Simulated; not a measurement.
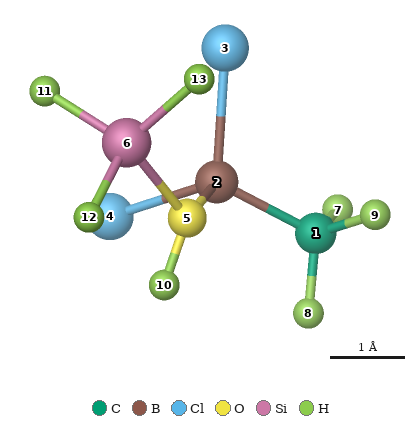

Fig. 1: The input geometry (ball-and-stick view, seen at a tilt; atoms are numbered from 1 in the order of the input). Bond lengths as drawn: B–C 1.58 Å, B–Cl 1.84 to 1.85 Å, B–O 1.62 Å, C–H 1.09 Å, H–O 0.97 Å, H–Si 1.47 to 1.48 Å and O–Si 1.73 Å.

CH7BCl2OSi: molecular dynamics (part 1 of 3)

CH7BCl2OSi, SMILES C[B-](Cl)(Cl)[OH+][SiH3], computed with RKS PBE/def2-SVP.

The geometry comes from this level: PBE0-D4/def2-TZVP. Figures and captions count atoms from 1; the log counts them from 0 in places.

Input file:
```yaml
crystal:
  periodic: [false, false, false]
  atoms:
    - {symbol: C, position_ang: [-1.594288, 0.296790, 1.265946]}
    - {symbol: B, position_ang: [-0.734601, -0.488659, 0.204864]}
    - {symbol: Cl, position_ang: [0.382342, -1.781045, 0.906657]}
    - {symbol: Cl, position_ang: [-1.675611, -1.093777, -1.256256]}
    - {symbol: O, position_ang: [0.347839, 0.534479, -0.434444]}
    - {symbol: Si, position_ang: [1.918572, 0.015559, -0.940266]}
    - {symbol: H, position_ang: [-2.328476, -0.373823, 1.718106]}
    - {symbol: H, position_ang: [-2.152931, 1.120591, 0.810287]}
    - {symbol: H, position_ang: [-0.972964, 0.701274, 2.069218]}
    - {symbol: H, position_ang: [-0.095868, 1.149025, -1.032360]}
    - {symbol: H, position_ang: [1.839938, -1.234974, -1.711963]}
    - {symbol: H, position_ang: [2.290500, 1.149384, -1.824050]}
    - {symbol: H, position_ang: [2.796048, -0.029624, 0.238963]}
basis:
  gaussian: {orbitals: def2-SVP}
hamiltonian: {xc: {name: PBE}}
md: {timestep: 2 fs, n_steps: 30, ensemble: nvt_nose_hoover, temperature: 300, initial_velocities: maxwell_boltzmann, seed: 770}
```

Run on 4 threads of Arm Neoverse V1, 23 GiB of memory available, shared host.

Launched with:
```bash
dft run in.yaml --threads 4 --pin off --events-out ev --progress --plain --max-ram 11315MiB
```

Output:
```
Functional definition: PBE
  name "PBE"
  cite "Perdew, Burke & Ernzerhof, Phys. Rev. Lett. 77, 3865 (1996) doi:10.1103/PhysRevLett.77.3865"
  parent pbe
  parameter kappa = 0.804
  parameter beta = 0.06672455060314922
  exchange = pbe_x(kappa = kappa, mu = beta*pi^2/3)
  correlation = pbe_c(beta = beta)
1447 factors; their error is unknown
mean field evaluation 1: about -36758.5194 eV, gradient 6.6e1 eV
mean field evaluation 2: about -36739.2423 eV, gradient 1.1e2 eV
mean field evaluation 4: about -36768.1344 eV, gradient 7.9e0 eV
mean field evaluation 8: about -36768.2722 eV, gradient 1.4e-1 eV
mean field evaluation 16: about -36768.1943 eV, gradient 2.3e-4 eV
mean field -36768.19433985 eV, -1351.2062196124 hartree, gradient 6.1e-5 eV, S^2 0.000000; 0 other end points of the search recorded, 0 dependent functions left out
the calculation of the forces begins
reference -36768.19437692 eV, -1351.2062209746 hartree; 37, 37 occupied and 94, 94 virtual orbitals, 1447 factors
md step     0: t =     0.00 fs  T =   300.0 K  F+E_penalty+E_count = -36768.19433985 eV  E_kin = 0.426558 eV  conserved = -36767.76778186 eV  (28 SCF iters)
these checks for a lower state are left out or cut short: starts, cluster_reference, orbital_swaps, neighbouring_geometries, increment
1447 factors; their error is unknown
mean field -36768.09354310 eV, -1351.2025154000 hartree, gradient 1.9e-5 eV, S^2 0.000000; 0 other end points of the search recorded, 0 dependent functions left out
the calculation of the forces begins
reference -36768.09358037 eV, -1351.2025167696 hartree; 37, 37 occupied and 94, 94 virtual orbitals, 1447 factors
md step     1: t =     2.00 fs  T =   256.1 K  F+E_penalty+E_count = -36768.09354310 eV  E_kin = 0.364142 eV  conserved = -36767.72940615 eV  (30 SCF iters)
[... from here on the SCF iterations and repeated set-up lines of each step are left out, up to the last step ...]
md step     2: t =     4.00 fs  T =   221.9 K  F+E_penalty+E_count = -36768.04572790 eV  E_kin = 0.315559 eV  conserved = -36767.73021711 eV  (30 SCF iters)
md step     3: t =     6.00 fs  T =   221.2 K  F+E_penalty+E_count = -36768.06201709 eV  E_kin = 0.314476 eV  conserved = -36767.74769153 eV  (30 SCF iters)
md step     4: t =     8.00 fs  T =   181.9 K  F+E_penalty+E_count = -36767.99403374 eV  E_kin = 0.258645 eV  conserved = -36767.73569491 eV  (30 SCF iters)
md step     5: t =    10.00 fs  T =   196.8 K  F+E_penalty+E_count = -36768.02127353 eV  E_kin = 0.279883 eV  conserved = -36767.74192520 eV  (29 SCF iters)
md step     6: t =    12.00 fs  T =   217.0 K  F+E_penalty+E_count = -36768.04757459 eV  E_kin = 0.308517 eV  conserved = -36767.73992386 eV  (30 SCF iters)
md step     7: t =    14.00 fs  T =   202.6 K  F+E_penalty+E_count = -36768.03191933 eV  E_kin = 0.288082 eV  conserved = -36767.74510855 eV  (30 SCF iters)
md step     8: t =    16.00 fs  T =   202.8 K  F+E_penalty+E_count = -36768.01913061 eV  E_kin = 0.288319 eV  conserved = -36767.73254883 eV  (30 SCF iters)
md step     9: t =    18.00 fs  T =   195.0 K  F+E_penalty+E_count = -36768.01952170 eV  E_kin = 0.277200 eV  conserved = -36767.74459090 eV  (29 SCF iters)
md step    10: t =    20.00 fs  T =   149.0 K  F+E_penalty+E_count = -36767.93055151 eV  E_kin = 0.211875 eV  conserved = -36767.72147749 eV  (30 SCF iters)
md step    11: t =    22.00 fs  T =   171.6 K  F+E_penalty+E_count = -36767.99638812 eV  E_kin = 0.243946 eV  conserved = -36767.75583152 eV  (30 SCF iters)
md step    12: t =    24.00 fs  T =   108.1 K  F+E_penalty+E_count = -36767.85559248 eV  E_kin = 0.153662 eV  conserved = -36767.70590282 eV  (30 SCF iters)
md step    13: t =    26.00 fs  T =   127.2 K  F+E_penalty+E_count = -36767.90985212 eV  E_kin = 0.180839 eV  conserved = -36767.73356466 eV  (30 SCF iters)
md step    14: t =    28.00 fs  T =   114.3 K  F+E_penalty+E_count = -36767.88272864 eV  E_kin = 0.162506 eV  conserved = -36767.72545146 eV  (30 SCF iters)
md step    15: t =    30.00 fs  T =   133.0 K  F+E_penalty+E_count = -36767.91497417 eV  E_kin = 0.189155 eV  conserved = -36767.73183210 eV  (29 SCF iters)
md step    16: t =    32.00 fs  T =   155.5 K  F+E_penalty+E_count = -36767.91639247 eV  E_kin = 0.221126 eV  conserved = -36767.70229072 eV  (29 SCF iters)
md step    17: t =    34.00 fs  T =   204.9 K  F+E_penalty+E_count = -36768.02454814 eV  E_kin = 0.291306 eV  conserved = -36767.74163431 eV  (30 SCF iters)
md step    18: t =    36.00 fs  T =   173.3 K  F+E_penalty+E_count = -36767.94428371 eV  E_kin = 0.246470 eV  conserved = -36767.70772155 eV  (30 SCF iters)
md step    19: t =    38.00 fs  T =   211.8 K  F+E_penalty+E_count = -36768.03508867 eV  E_kin = 0.301193 eV  conserved = -36767.74544690 eV  (30 SCF iters)
md step    20: t =    40.00 fs  T =   153.6 K  F+E_penalty+E_count = -36767.89710078 eV  E_kin = 0.218429 eV  conserved = -36767.69185603 eV  (31 SCF iters)
md step    21: t =    42.00 fs  T =   166.8 K  F+E_penalty+E_count = -36767.96515657 eV  E_kin = 0.237132 eV  conserved = -36767.74273700 eV  (30 SCF iters)
md step    22: t =    44.00 fs  T =   139.1 K  F+E_penalty+E_count = -36767.89977465 eV  E_kin = 0.197750 eV  conserved = -36767.71828341 eV  (30 SCF iters)
md step    23: t =    46.00 fs  T =   160.1 K  F+E_penalty+E_count = -36767.94029328 eV  E_kin = 0.227665 eV  conserved = -36767.73050042 eV  (30 SCF iters)
md step    24: t =    48.00 fs  T =   172.0 K  F+E_penalty+E_count = -36767.93427946 eV  E_kin = 0.244541 eV  conserved = -36767.70950274 eV  (30 SCF iters)
md step    25: t =    50.00 fs  T =   211.2 K  F+E_penalty+E_count = -36768.03088800 eV  E_kin = 0.300360 eV  conserved = -36767.75258012 eV  (30 SCF iters)
md step    26: t =    52.00 fs  T =   175.7 K  F+E_penalty+E_count = -36767.94499805 eV  E_kin = 0.249755 eV  conserved = -36767.71968896 eV  (30 SCF iters)
md step    27: t =    54.00 fs  T =   214.0 K  F+E_penalty+E_count = -36768.01954732 eV  E_kin = 0.304220 eV  conserved = -36767.74228754 eV  (29 SCF iters)
md step    28: t =    56.00 fs  T =   190.0 K  F+E_penalty+E_count = -36767.96460854 eV  E_kin = 0.270108 eV  conserved = -36767.72415190 eV  (30 SCF iters)
md step    29: t =    58.00 fs  T =   185.8 K  F+E_penalty+E_count = -36767.97959981 eV  E_kin = 0.264123 eV  conserved = -36767.74772318 eV  (29 SCF iters)
these checks for a lower state are left out or cut short: starts, cluster_reference, orbital_swaps, neighbouring_geometries, increment
1447 factors; their error is unknown
mean field -36767.95304338 eV, -1351.1973521304 hartree, gradient 1.4e-5 eV, S^2 0.000000; 0 other end points of the search recorded, 0 dependent functions left out
the calculation of the forces begins
reference -36767.95308010 eV, -1351.1973534798 hartree; 37, 37 occupied and 94, 94 virtual orbitals, 1447 factors
1447 factors; their error is unknown
mean field evaluation 256: about -36768.0135 eV, gradient 2.5e0 eV
mean field -36767.95304338 eV, -1351.1973521304 hartree, gradient 1.3e-5 eV, S^2 0.000000; 1 other end points of the search recorded, 0 dependent functions left out
the calculation of the forces begins
reference -36767.95308010 eV, -1351.1973534798 hartree; 37, 37 occupied and 94, 94 virtual orbitals, 1447 factors
md step    30: t =    60.00 fs  T =   177.5 K  F+E_penalty+E_count = -36767.95304338 eV  E_kin = 0.252339 eV  conserved = -36767.73555091 eV  (29 SCF iters)
```

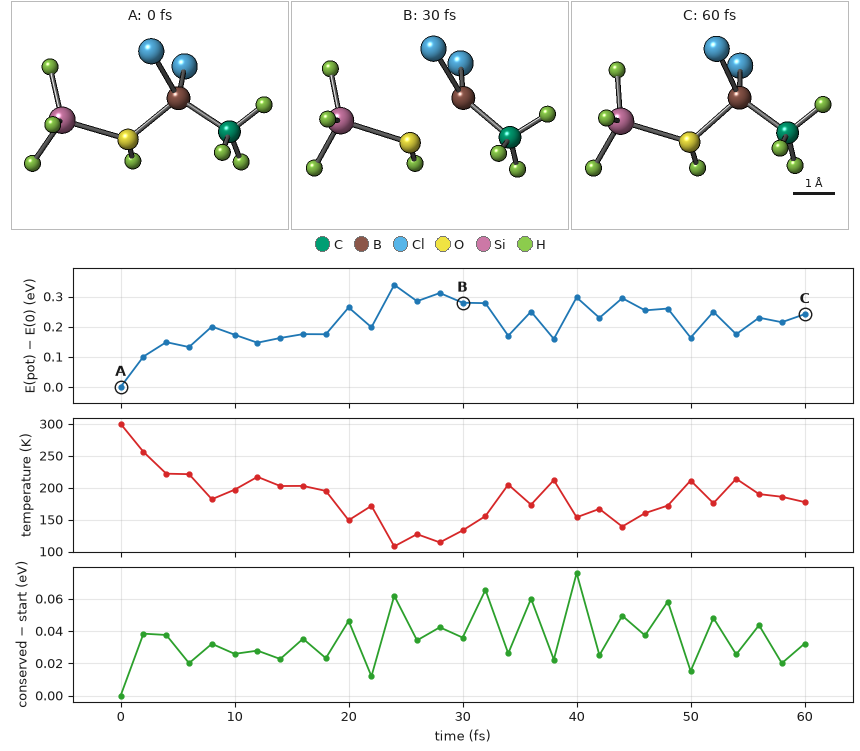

Fig. 2: Frames of the molecular dynamics (ball-and-stick, seen at a tilt) above the curves, on which the letters mark them. The trajectory kept here has 31 frames over 60 fs. The temperature starts at 300 K, ranges from 108 to 300 K and averages 177 K over the second half. The potential energy ends 0.241 eV above its first value. The conserved quantity stays within 0.076 eV. After an unweighted best fit of the last frame on the first, the root-mean-square displacement is 0.15 Å.

```
Total energy: -36767.95308010 eV, -1351.1973534798 hartree
Atom 0 at    -1.559789     0.320474     1.232213 Å, force    -0.128514    -0.758914     2.167507 eV/Å
Atom 1 at    -0.746646    -0.499918     0.237522 Å, force     1.056742    -0.387592    -0.529291 eV/Å
Atom 2 at     0.277974    -1.843996     0.979482 Å, force     0.427838    -0.044672     0.112390 eV/Å
Atom 3 at    -1.554630    -1.107814    -1.257366 Å, force    -0.592674    -0.146350    -0.828082 eV/Å
Atom 4 at     0.362139     0.593077    -0.314384 Å, force    -0.199076     1.311781    -1.239010 eV/Å
Atom 5 at     1.883044     0.064959    -1.085203 Å, force    -0.391547     0.494844     0.762356 eV/Å
Atom 6 at    -2.365874    -0.372413     1.587710 Å, force     0.064604     0.528540     0.138611 eV/Å
Atom 7 at    -1.996385     1.200405     0.794159 Å, force    -0.601884     0.976794    -0.283850 eV/Å
Atom 8 at    -0.883564     0.581809     2.111672 Å, force    -0.762580    -0.029345    -0.615133 eV/Å
Atom 9 at    -0.136603     1.315276    -0.846931 Å, force     0.878341    -1.354670     0.988286 eV/Å
Atom 10 at     1.569047    -1.116890    -1.857896 Å, force    -0.052719    -0.640232    -0.648351 eV/Å
Atom 11 at     2.237470     1.286513    -1.861042 Å, force     0.055493     0.058178    -0.217254 eV/Å
Atom 12 at     2.848893    -0.173201     0.002795 Å, force     0.245977    -0.008361     0.191822 eV/Å
Dipole moment:     0.527189     0.746719    -0.380314 e Å
```

Trajectory as extended XYZ (Å, eV, eV/Å), 31 frames, from step=0 to step=30:
```
13
Properties=species:S:1:pos:R:3:forces:R:3 step=0 time_fs=0.0 energy=-36768.19434 temperature=300.0
C    -1.5943    0.2968    1.2659    0.1937  -0.0569  -0.1806
B    -0.7346   -0.4887    0.2049   -0.2108  -0.1243   0.0070
Cl    0.3823   -1.7810    0.9067    0.2246  -0.2451   0.1456
Cl   -1.6756   -1.0938   -1.2563   -0.1354  -0.0863  -0.2536
O     0.3478    0.5345   -0.4344   -0.2848   0.0874   0.5552
Si    1.9186    0.0156   -0.9403    0.6390  -0.2907  -0.1351
H    -2.3285   -0.3738    1.7181   -0.3739  -0.3314   0.2295
H    -2.1529    1.1206    0.8103   -0.2907   0.4063  -0.2001
H    -0.9730    0.7013    2.0692    0.2883   0.2104   0.4166
H    -0.0959    1.1490   -1.0324   -0.3835   0.4636  -0.4294
H     1.8399   -1.2350   -1.7120    0.0125  -0.2957  -0.2142
H     2.2905    1.1494   -1.8240    0.0806   0.2603  -0.1990
H     2.7960   -0.0296    0.2390    0.2403   0.0023   0.2583
13
Properties=species:S:1:pos:R:3:forces:R:3 step=1 time_fs=2.0 energy=-36768.09354 temperature=256.1
C    -1.5966    0.3055    1.2862   -0.8259   1.0938  -1.2147
B    -0.7331   -0.4831    0.1945   -0.4599  -0.0846   0.4421
Cl    0.3798   -1.7873    0.9089    0.1778  -0.1276   0.0817
Cl   -1.6703   -1.0994   -1.2611   -0.1364  -0.0384  -0.2590
O     0.3500    0.5356   -0.4258   -1.6881   1.6722  -0.9021
Si    1.9179    0.0168   -0.9437    0.7194   0.3710  -0.3305
H    -2.3810   -0.3379    1.7368    0.1971  -0.0123   0.0874
H    -2.1855    1.1987    0.8051    0.8467  -1.1527   0.6315
H    -0.9257    0.7154    2.0547   -0.0077   0.1003   0.3934
H    -0.1565    1.1753   -1.0503    0.9777  -1.1220   1.0679
H     1.8223   -1.1975   -1.7359    0.0007  -0.6586  -0.3609
H     2.2975    1.1602   -1.8550   -0.0300  -0.0301   0.1195
H     2.8027   -0.0309    0.2303    0.2287  -0.0110   0.2438
13
Properties=species:S:1:pos:R:3:forces:R:3 step=2 time_fs=4.0 energy=-36768.04573 temperature=221.9
C    -1.6015    0.3177    1.3026   -0.6327   1.1917  -1.0812
B    -0.7333   -0.4779    0.1856   -0.6422  -0.1320   0.8868
Cl    0.3774   -1.7938    0.9113    0.1184  -0.0025   0.0094
Cl   -1.6651   -1.1050   -1.2662   -0.1299   0.0140  -0.2480
O     0.3481    0.5408   -0.4193   -1.5162   1.3239  -0.6284
Si    1.9183    0.0186   -0.9476    0.8068   0.4443  -0.5270
H    -2.4260   -0.3024    1.7589    0.7270   0.2162  -0.0559
H    -2.1857    1.2326    0.8240    1.0036  -1.3315   0.6870
H    -0.8787    0.7334    2.0553   -0.5843  -0.2103   0.0046
H    -0.1797    1.1585   -1.0273    0.8920  -0.7613   0.7273
H     1.8046   -1.1852   -1.7736    0.0177  -0.4979  -0.1805
H     2.3034    1.1698   -1.8814   -0.1198  -0.2380   0.3672
H     2.8181   -0.0327    0.2309    0.0596  -0.0166   0.0387
```

Timing: the run behind this (13 atoms in its input) took 57 s (wall time) on 4 threads of Arm Neoverse V1. The machine was shared, and the program was a development build.
